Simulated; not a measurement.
Single-point calculation, with input and output: CH5ClOSi

- system: CH5ClOSi
- method: RKS BLYP-D4/def2-TZVPP

The geometry comes from this level: PBE0-D4/def2-TZVP.

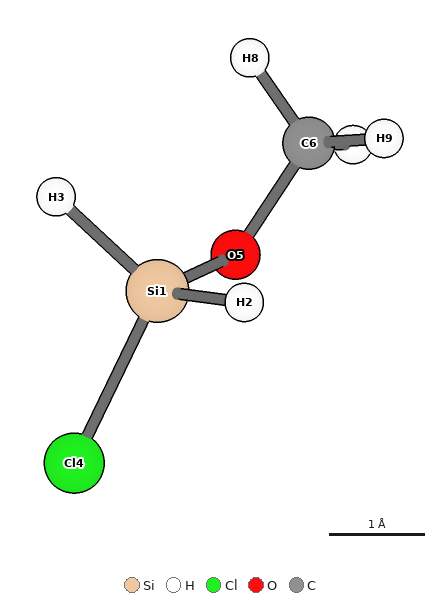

*The structure (ball-and-stick view, seen at a tilt; atoms are numbered from 1 in the order of the input).*

Bond lengths as drawn: Cl–Si 2.04 Å, C–H 1.09 to 1.10 Å, C–O 1.41 Å, H–Si 1.48 Å and O–Si 1.63 Å.

**Input**
```yaml
crystal:
  periodic: [false, false, false]
  atoms:
    - {symbol: Si, position_ang: [-1.397087, -0.532321, -0.618640]}
    - {symbol: H, position_ang: [-1.650507, -1.904911, -0.116452]}
    - {symbol: H, position_ang: [-2.510755, 0.371737, -0.241720]}
    - {symbol: Cl, position_ang: [-1.282084, -0.597172, -2.653494]}
    - {symbol: O, position_ang: [0.033957, 0.034113, -0.080962]}
    - {symbol: C, position_ang: [0.345054, 0.181058, 1.287957]}
    - {symbol: H, position_ang: [1.371115, 0.542558, 1.362546]}
    - {symbol: H, position_ang: [-0.316270, 0.907223, 1.773181]}
    - {symbol: H, position_ang: [0.272592, -0.773411, 1.821085]}
basis:
  gaussian: {orbitals: def2-TZVPP}
hamiltonian: {xc: {name: BLYP}, dispersion: d4}
```

Launch command:
```bash
dft run in.yaml --threads 4 --pin off --events-out ev --progress --plain --max-ram 9574MiB
```

**What the program printed**
```
Functional definition: BLYP
  name "BLYP"
  cite "Becke, Phys. Rev. A 38, 3098 (1988) doi:10.1103/PhysRevA.38.3098"
  cite "Lee, Yang & Parr, Phys. Rev. B 37, 785 (1988) doi:10.1103/PhysRevB.37.785"
  parameter beta = 0.0042
  parameter a = 0.04918
  parameter b = 0.132
  parameter c = 0.2533
  parameter d = 0.349
  exchange = b88_x(beta = beta)
  correlation = lyp_c(a = a, b = b, c = c, d = d)
1208 factors; their error is unknown
mean field evaluation 1: about -23560.1992 eV, gradient 6.6e1 eV
mean field evaluation 2: about -23524.1994 eV, gradient 1.5e2 eV
mean field evaluation 4: about -23568.5386 eV, gradient 1.2e1 eV
mean field evaluation 8: about -23568.7786 eV, gradient 1.7e-1 eV
mean field evaluation 16: about -23568.7420 eV, gradient 2.4e-4 eV
mean field -23568.74204578 eV, -866.1352947154 hartree, gradient 6.5e-5 eV, S^2 0.000000; 0 other end points of the search recorded, 0 dependent functions left out
reference -23568.74241771 eV, -866.1353083835 hartree; 25, 25 occupied and 191, 191 virtual orbitals, 1208 factors
Total energy: -23569.12839040 eV, -866.1494926182 hartree
```

**Key numbers**

```json
{"quantity": "outcome", "value": "converged"}
{"quantity": "total energy", "value": "−23569.1284 eV"}
{"quantity": "mean-field energy", "value": "−23568.7424 eV"}
{"quantity": "dispersion energy", "value": "−0.3860 eV"}
{"quantity": "SCF solution under orbital rotations", "value": "stable"}
{"quantity": "hardware", "value": "4 threads of Arm Neoverse V1, 23 GiB of memory available, shared host"}
{"quantity": "wall time", "value": "1.4 s (CPU time 5.2 s)"}
{"quantity": "peak memory", "value": "0.5 GiB"}
```
